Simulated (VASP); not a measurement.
Single-point calculation of InP (part 1 of 3)

The run: single-point calculation of InP (36 atoms in the cell). Method and program: Kohn-Sham DFT of a periodic cell, PBE, VASP PAW PBE potentials, recommended, no spin polarisation (VASP 6.6.1).

The structure derives from an entry of the Crystallography Open Database. It belongs to a series of runs on one base structure; here: grid = ENCUT=400 dk=0.35 cell=3x3x2 ISMEAR=0 SIGMA=0.05 LREAL=Auto EDIFF=1e-06.

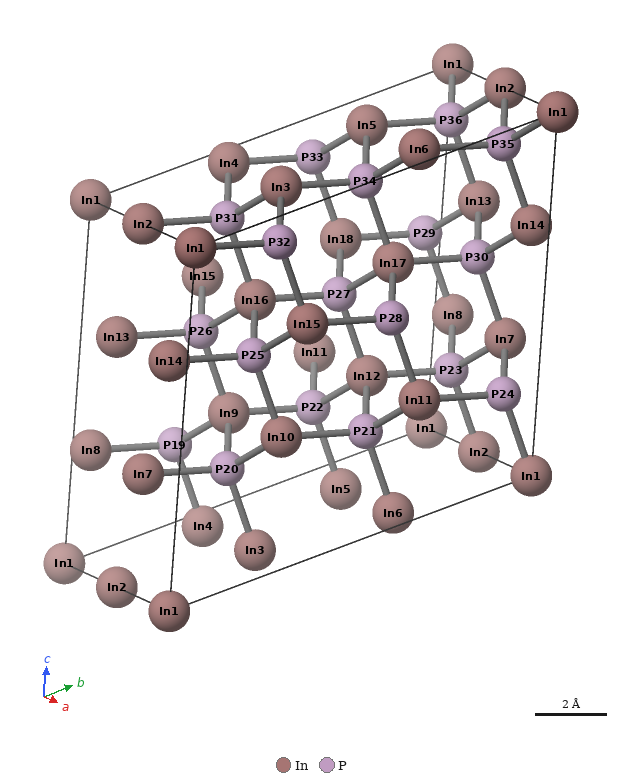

Figure 1. The input geometry (ball-and-stick view of the reduced cell, seen slightly off an axis; atoms are numbered from 1 in the order of the input).

INCAR
```
PREC = Accurate
ENCUT = 400
EDIFF = 1E-6
ISMEAR = 0
SIGMA = 0.05
LREAL = Auto
LASPH = True
NELM = 120
ALGO = Fast
ISIF = 2
LWAVE = False
LCHARG = False
GGA = PE
NBANDS = 174
```

KPOINTS
```
Automatic mesh
0
Gamma
  2 2 3
```

POSCAR
```
InP
1.0
    0.0000000000      8.7915000000      8.7915000000
    8.7915000000      0.0000000000      8.7915000000
    5.8610000000      5.8610000000      0.0000000000
In P
18 18
Direct
    0.0000000000      0.0000000000      0.0000000000
    0.0000000000      0.0000000000      0.5000000000
    0.0000000000      0.3333333333      0.0000000000
    0.0000000000      0.3333333333      0.5000000000
    0.0000000000      0.6666666667      0.0000000000
    0.0000000000      0.6666666667      0.5000000000
    0.3333333333      0.0000000000      0.0000000000
    0.3333333333      0.0000000000      0.5000000000
    0.3333333333      0.3333333333      0.0000000000
    0.3333333333      0.3333333333      0.5000000000
    0.3333333333      0.6666666667      0.0000000000
    0.3333333333      0.6666666667      0.5000000000
    0.6666666667      0.0000000000      0.0000000000
    0.6666666667      0.0000000000      0.5000000000
    0.6666666667      0.3333333333      0.0000000000
    0.6666666667      0.3333333333      0.5000000000
    0.6666666667      0.6666666667      0.0000000000
    0.6666666667      0.6666666667      0.5000000000
    0.2500000000      0.2500000000      0.3750000000
    0.2500000000      0.2500000000      0.8750000000
    0.2500000000      0.5833333333      0.3750000000
    0.2500000000      0.5833333333      0.8750000000
    0.2500000000      0.9166666667      0.3750000000
    0.2500000000      0.9166666667      0.8750000000
    0.5833333333      0.2500000000      0.3750000000
    0.5833333333      0.2500000000      0.8750000000
    0.5833333333      0.5833333333      0.3750000000
    0.5833333333      0.5833333333      0.8750000000
    0.5833333333      0.9166666667      0.3750000000
    0.5833333333      0.9166666667      0.8750000000
    0.9166666667      0.2500000000      0.3750000000
    0.9166666667      0.2500000000      0.8750000000
    0.9166666667      0.5833333333      0.3750000000
    0.9166666667      0.5833333333      0.8750000000
    0.9166666667      0.9166666667      0.3750000000
    0.9166666667      0.9166666667      0.8750000000
```

Hardware: 1 thread of Intel Xeon (Emerald Rapids), 128 GiB of memory available, shared host.

Command:
```bash
cat potpaw_PBE.64/In_d/POTCAR potpaw_PBE.64/P/POTCAR > POTCAR
mpirun -np 1 vasp_std > vasp.out
```

OSZICAR
```
N       E                     dE             d eps       ncg     rms          rms(c)
DAV:   1     0.361577203274E+04    0.36158E+04   -0.12044E+05  2088   0.181E+03
DAV:   2     0.522894625882E+03   -0.30929E+04   -0.30700E+04  2088   0.539E+02
DAV:   3    -0.955984153080E+02   -0.61849E+03   -0.59796E+03  2330   0.245E+02
DAV:   4    -0.156015430062E+03   -0.60417E+02   -0.60023E+02  2464   0.710E+01
DAV:   5    -0.158261489915E+03   -0.22461E+01   -0.22378E+01  2912   0.128E+01    0.267E+01
RMM:   6    -0.150881927301E+03    0.73796E+01   -0.17863E+01  2273   0.107E+01    0.147E+01
RMM:   7    -0.150969418474E+03   -0.87491E-01   -0.20999E+01  2588   0.659E+00    0.505E+00
RMM:   8    -0.150623358385E+03    0.34606E+00   -0.23687E+00  2308   0.619E+00    0.250E+00
RMM:   9    -0.150654711133E+03   -0.31353E-01   -0.64657E-01  2886   0.236E+00    0.120E+00
RMM:  10    -0.150672285870E+03   -0.17575E-01   -0.15125E-01  2834   0.111E+00    0.526E-01
RMM:  11    -0.150672787444E+03   -0.50157E-03   -0.39021E-02  3336   0.502E-01    0.606E-01
RMM:  12    -0.150673053606E+03   -0.26616E-03   -0.87418E-03  3244   0.204E-01    0.143E+00
RMM:  13    -0.150672035477E+03    0.10181E-02   -0.14047E-02  2826   0.214E-01    0.839E-01
RMM:  14    -0.150672072383E+03   -0.36907E-04   -0.11465E-03  3016   0.901E-02    0.773E-01
RMM:  15    -0.150672098302E+03   -0.25918E-04   -0.35582E-04  3469   0.404E-02    0.799E-01
RMM:  16    -0.150672100596E+03   -0.22947E-05   -0.68664E-05  3167   0.197E-02    0.706E-01
RMM:  17    -0.150672111041E+03   -0.10445E-04   -0.18400E-04  2916   0.390E-02    0.211E-01
RMM:  18    -0.150672077643E+03    0.33398E-04   -0.86943E-05  2236   0.148E-02    0.196E-01
RMM:  19    -0.150672075586E+03    0.20572E-05   -0.22679E-05  2002   0.934E-03    0.932E-02
RMM:  20    -0.150672076604E+03   -0.10177E-05   -0.30449E-05  2244   0.859E-03    0.642E-02
RMM:  21    -0.150672073791E+03    0.28125E-05   -0.35738E-06  1640   0.623E-03    0.396E-02
RMM:  22    -0.150672072565E+03    0.12258E-05   -0.14932E-06  1290   0.284E-03    0.181E-02
RMM:  23    -0.150672072194E+03    0.37180E-06   -0.13920E-06  1287   0.418E-03
   1 F= -.15067207E+03 E0= -.15067207E+03  d E =-.904986E-16
```

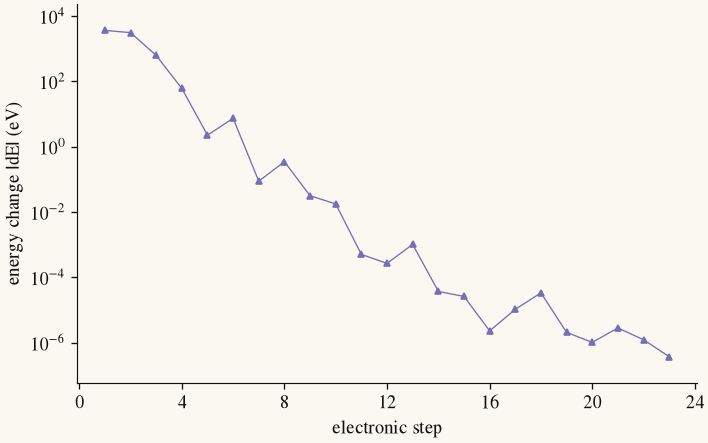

Figure 2. Convergence of the self-consistent field: energy change |dE| against the electronic step. It takes 23 electronic steps. The density is held fixed in the first few steps, and dE rises again when its update begins.

Parts of OUTCAR
```
PREC = Accurate
   ENCUT = 400
   EDIFF = 1E-6
   ISMEAR = 0
   LREAL = Auto
   LASPH = True
   NELM = 120
   ISIF = 2
   GGA = PE

 Found      6 irreducible k-points:

 Following reciprocal coordinates:
            Coordinates               Weight
  0.000000  0.000000  0.000000      1.000000
  0.500000  0.000000  0.000000      2.000000
  0.500000  0.500000  0.000000      1.000000
  0.000000  0.000000  0.333333      2.000000
  0.500000  0.000000  0.333333      4.000000
  0.500000  0.500000  0.333333      2.000000
   k-points           NKPTS =      6   k-points in BZ     NKDIM =      6   number of bands    NBANDS=    174
   number of dos      NEDOS =    301   number of ions     NIONS =     36
   total plane-waves  NPLWV = 381024
   dimension x,y,z NGX =    84 NGY =   84 NGZ =   54
   dimension x,y,z NGXF=   168 NGYF=  168 NGZF=  108
   ions per type =              18  18
   NGX,Y,Z   is equivalent  to a cutoff of  11.23, 11.23, 10.83 a.u.
   NGXF,Y,Z  is equivalent  to a cutoff of  22.46, 22.46, 21.66 a.u.
 SYSTEM =  unknown system
   PREC   = accura    normal or accurate (medium, high low for compatibility)
   ISTART =      0    job   : 0-new  1-cont  2-samecut
   ICHARG =      2    charge: 1-file 2-atom 10-const
   ISPIN  =      1    spin polarized calculation?
   LNONCOLLINEAR =      F non collinear calculations
   LSORBIT =      F    spin-orbit coupling
   LASPH  =      T    aspherical Exc in radial PAW
   ENCUT  =  400.0 eV  29.40 Ry    5.42 a.u.  20.28 20.28 13.52*2*pi/ulx,y,z
   NELM   =    120;   NELMIN=  2; NELMDL= -5     # of ELM steps
   EDIFF  = 0.1E-05   stopping-criterion for ELM
   LREAL  =      T    real-space projection
   EDIFFG = 0.1E-04   stopping-criterion for IOM
   NSW    =      0    number of steps for IOM
   IBRION =     -1    ionic relax: 0-MD 1-quasi-New 2-CG
   NFREE  =      0    steps in history (QN), initial steepest desc. (CG)
   ISIF   =      2    stress and relaxation
   ISYM   =      2    0-nonsym 1-usesym 2-fastsym
   POTIM  = 0.5000    time-step for ionic-motion
   TEBEG  =    0.0;   TEEND  =   0.0 temperature during run
   PSTRESS=    0.0 pullay stress
   NELECT =     324.0000    total number of electrons
   NUPDOWN=      -1.0000    fix difference up-down
   EMIN   =  10.00;   EMAX   =-10.00  energy-range for DOS
   EFERMI =   0.00;   METHOD = LEGACY
   ISMEAR =     0;   SIGMA  =   0.05  broadening in eV -4-tet -1-fermi 0-gaus
   EFERMI_NEDOS =   21; number of points for ismear=-14 and -15
   IALGO  =     68    algorithm
   IMIX   =      4    mixing-type and parameters
     AMIX     =   0.40;   BMIX     =  1.00
     AMIX_MAG =   1.60;   BMIX_MAG =  1.00
  volume/ion in A,a.u.               =      25.17       169.83
  Fermi-wavevector in a.u.,A,eV,Ry     =   1.162021  2.195901 18.371846  1.350293
  Thomas-Fermi vector in A             =   2.298587
   LORBIT       =      0    0 simple, 1 ext, 2 COOP (PROOUT), +10 PAW based schemes
   GGA     = PE    functional components
   LHFCALC =     F    Hartree Fock is set to
   AEXX    =    0.0000 exact exchange contribution
   IVDW    =     0    specifies the selected vdW correction
   LEPSILON=     F    determine dielectric tensor
   LRPA    =     F    only Hartree local field effects (RPA)
 non-spin polarized calculation
 RMM-DIIS sequential band-by-band and
 Gauss-broadening in eV      SIGMA  =   0.05
  energy-cutoff  :      400.00
  volume of cell :      906.00
 maximum number of plane-waves:     16517
 NGX is ok and might be reduce to    84
   NGX = 41   NGY = 41   NGZ = 27

 number of electron     323.9999991 magnetization

 Free energy of the ion-electron system (eV)
  ---------------------------------------------------
  ext. energy  EPLUGINS =         0.00000000
  ---------------------------------------------------
  free energy    TOTEN  =      -150.67207219 eV

  energy without entropy =     -150.67207219  energy(sigma->0) =     -150.67207219

 E-fermi :   5.4787     XC(G=0):  -9.2800     alpha+bet :-11.1022

 val. band max:        5.1958891264   @ k =   0.0000   0.0000   0.0000
 cond. band min:       5.9054887429   @ k =   0.0000   0.0000   0.0000
 fundamental gap:      0.7095996165
 Fermi energy:         5.4786609580

 k-point     1 :       0.0000    0.0000    0.0000
  band No.  band energies     occupation
      1      -9.1595      2.00000
      2      -9.1595      2.00000
      3      -9.1595      2.00000
      4      -9.1595      2.00000
      5      -9.1426      2.00000
      6      -9.1426      2.00000
      7      -9.1401      2.00000
      8      -9.1401      2.00000
      9      -9.1390      2.00000
     10      -9.1390      2.00000
     11      -9.1161      2.00000
     12      -9.1120      2.00000
     13      -9.1120      2.00000
     14      -9.0884      2.00000
     15      -9.0884      2.00000
     16      -9.0884      2.00000
     17      -9.0884      2.00000
     18      -8.9973      2.00000
     19      -8.9973      2.00000
     20      -8.9973      2.00000
     21      -8.9651      2.00000
     22      -8.9651      2.00000
     23      -8.9651      2.00000
     24      -8.9651      2.00000
     25      -8.9651      2.00000
     26      -8.9651      2.00000
     27      -8.9651      2.00000
     28      -8.9651      2.00000
     29      -8.9584      2.00000
     30      -8.9584      2.00000
     31      -8.9534      2.00000
     32      -8.9534      2.00000
     33      -8.9478      2.00000
     34      -8.9478      2.00000
     35      -8.9433      2.00000
     36      -8.9433      2.00000
     37      -8.9363      2.00000
     38      -8.9363      2.00000
     39      -8.9197      2.00000
     40      -8.9197      2.00000
     41      -8.9197      2.00000
     42      -8.9197      2.00000
     43      -8.9178      2.00000
     44      -8.9178      2.00000
     45      -8.9166      2.00000
     46      -8.9166      2.00000
     47      -8.9166      2.00000
     48      -8.9166      2.00000
     49      -8.9136      2.00000
     50      -8.9136      2.00000
     51      -8.9068      2.00000
     52      -8.9068      2.00000
     53      -8.9068      2.00000
     54      -8.9068      2.00000
     55      -8.8824      2.00000
     56      -8.8824      2.00000
     57      -8.8803      2.00000
     58      -8.8803      2.00000
     59      -8.8803      2.00000
     60      -8.8803      2.00000
     61      -8.8596      2.00000
     62      -8.8596      2.00000
     63      -8.8594      2.00000
     64      -8.8594      2.00000
     65      -8.8456      2.00000
     66      -8.8456      2.00000
     67      -8.8426      2.00000
     68      -8.8426      2.00000
     69      -8.8386      2.00000
     70      -8.8386      2.00000
     71      -8.8386      2.00000
     72      -8.8386      2.00000
     73      -8.8386      2.00000
     74      -8.8386      2.00000
     75      -8.8386      2.00000
     76      -8.8386      2.00000
     77      -8.8381      2.00000
     78      -8.8381      2.00000
     79      -8.8334      2.00000
     80      -8.8334      2.00000
     81      -8.8320      2.00000
     82      -8.8320      2.00000
     83      -8.8318      2.00000
     84      -8.8318      2.00000
     85      -8.8192      2.00000
     86      -8.8192      2.00000
     87      -8.8184      2.00000
     88      -8.8184      2.00000
     89      -8.8184      2.00000
     90      -8.8184      2.00000
     91      -6.3228      2.00000
     92      -5.2007      2.00000
     93      -5.2007      2.00000
     94      -5.2007      2.00000
     95      -5.2007      2.00000
     96      -4.8213      2.00000
     97      -4.8213      2.00000
     98      -4.6968      2.00000
     99      -4.6968      2.00000
    100      -4.5975      2.00000
    101      -4.1650      2.00000
    102      -4.1650      2.00000
    103      -4.1650      2.00000
    104      -4.1650      2.00000
    105      -4.0900      2.00000
    106      -4.0900      2.00000
    107      -4.0889      2.00000
    108      -4.0889      2.00000
    109      -0.5365      2.00000
    110      -0.3186      2.00000
    111      -0.3186      2.00000
    112      -0.2769      2.00000
    113      -0.2769      2.00000
    114      -0.2077      2.00000
    115      -0.2077      2.00000
    116      -0.2077      2.00000
    117      -0.2077      2.00000
    118       0.1067      2.00000
    119       0.1067      2.00000
    120       0.6307      2.00000
    121       0.6307      2.00000
    122       0.6307      2.00000
    123       0.6307      2.00000
    124       0.7461      2.00000
    125       0.7461      2.00000
    126       1.8073      2.00000
    127       1.8073      2.00000
    128       2.0985      2.00000
    129       2.0985      2.00000
    130       2.4092      2.00000
    131       2.4092      2.00000
    132       2.4092      2.00000
    133       2.4092      2.00000
    134       2.8496      2.00000
    135       2.8496      2.00000
    136       3.1185      2.00000
    137       3.1185      2.00000
    138       3.1491      2.00000
    139       3.1491      2.00000
    140       3.1491      2.00000
    141       3.1491      2.00000
    142       3.2969      2.00000
    143       3.2969      2.00000
    144       3.2969      2.00000
    145       3.2969      2.00000
    146       3.5270      2.00000
    147       3.5270      2.00000
    148       4.1826      2.00000
    149       4.1826      2.00000
    150       4.2238      2.00000
    151       4.2238      2.00000
    152       4.4190      2.00000
    153       4.4190      2.00000
    154       4.4190      2.00000
    155       4.4190      2.00000
    156       4.4190      2.00000
    157       4.4190      2.00000
    158       4.4190      2.00000
    159       4.4190      2.00000
    160       5.1959      2.00000
    161       5.1959      2.00000
    162       5.1959      2.00000
    163       5.9055      0.00000
    164       6.6929      0.00000
    165       6.8488      0.00000
    166       6.8488      0.00000
    167       6.8489      0.00000
    168       6.8492      0.00000
    169       7.2444      0.00000
    170       7.2529      0.00000
    171       7.4380      0.00000
    172       7.4394      0.00000
    173       7.4479      0.00000
    174       7.8356      0.00000

 k-point     2 :       0.5000    0.0000    0.0000
  band No.  band energies     occupation
      1      -9.1824      2.00000
      2      -9.1595      2.00000
      3      -9.1595      2.00000
      4      -9.1584      2.00000
      5      -9.1584      2.00000
      6      -9.1293      2.00000
      7      -9.1293      2.00000
      8      -9.1241      2.00000
      9      -9.1241      2.00000
     10      -9.1241      2.00000
     11      -9.1241      2.00000
     12      -9.1161      2.00000
     13      -9.1120      2.00000
     14      -9.1120      2.00000
     15      -9.0979      2.00000
     16      -9.0979      2.00000
     17      -9.0292      2.00000
     18      -9.0292      2.00000
     19      -8.9849      2.00000
     20      -8.9849      2.00000
     21      -8.9848      2.00000
     22      -8.9848      2.00000
     23      -8.9584      2.00000
     24      -8.9584      2.00000
     25      -8.9543      2.00000
     26      -8.9543      2.00000
     27      -8.9534      2.00000
     28      -8.9534      2.00000
     29      -8.9501      2.00000
     30      -8.9501      2.00000
     31      -8.9501      2.00000
     32      -8.9501      2.00000
     33      -8.9491      2.00000
     34      -8.9491      2.00000
     35      -8.9478      2.00000
     36      -8.9478      2.00000
     37      -8.9428      2.00000
     38      -8.9428      2.00000
     39      -8.9402      2.00000
     40      -8.9402      2.00000
     41      -8.9402      2.00000
     42      -8.9402      2.00000
     43      -8.9250      2.00000
     44      -8.9250      2.00000
     45      -8.9243      2.00000
     46      -8.9243      2.00000
     47      -8.9166      2.00000
     48      -8.9166      2.00000
     49      -8.9068      2.00000
     50      -8.9068      2.00000
     51      -8.9008      2.00000
     52      -8.9008      2.00000
     53      -8.8969      2.00000
     54      -8.8927      2.00000
     55      -8.8927      2.00000
     56      -8.8803      2.00000
     57      -8.8803      2.00000
     58      -8.8738      2.00000
     59      -8.8738      2.00000
     60      -8.8650      2.00000
     61      -8.8650      2.00000
     62      -8.8610      2.00000
     63      -8.8610      2.00000
     64      -8.8495      2.00000
     65      -8.8495      2.00000
     66      -8.8495      2.00000
     67      -8.8495      2.00000
     68      -8.8451      2.00000
     69      -8.8451      2.00000
     70      -8.8451      2.00000
     71      -8.8451      2.00000
     72      -8.8426      2.00000
     73      -8.8426      2.00000
     74      -8.8381      2.00000
     75      -8.8381      2.00000
```
